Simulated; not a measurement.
# Phonon dispersion of GaP

GaP (space group F4̄3m, No. 216); a = 5.391 Å. The phonons were computed with LDA by linear response on a 4 × 4 × 4 mesh of wavevectors (a plane-wave cutoff of 420 eV and 12 × 12 × 12 k-points), at the computed lattice constants. The density of states is smoothed a little.

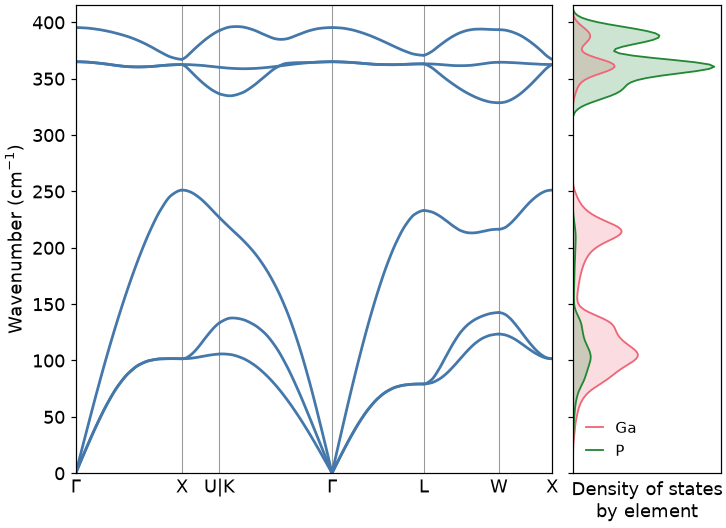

A gap from 251 to 329 cm⁻¹ parts the acoustic from the optical branches. Under the gap Ga carries about 80 % of the kinetic energy, over it P carries about 80 %. The density of states peaks near 361 cm⁻¹; half of all modes lie below 251 cm⁻¹. The zero-point energy comes to 46.6 meV per atom. Close to Γ the long-range electric field of the longitudinal optical vibrations matters: towards X the highest mode starts at 395 cm⁻¹, while without that field no zone-centre mode would lie above 365 cm⁻¹.

Cost of the run (DFPT phonons, LDA, GaP, 2 atoms, k-mesh 12×12×12, cutoff 420 eV, q-mesh 4×4×4): 3.1 min of wall time on 4 threads of Arm Neoverse V1, shared host.
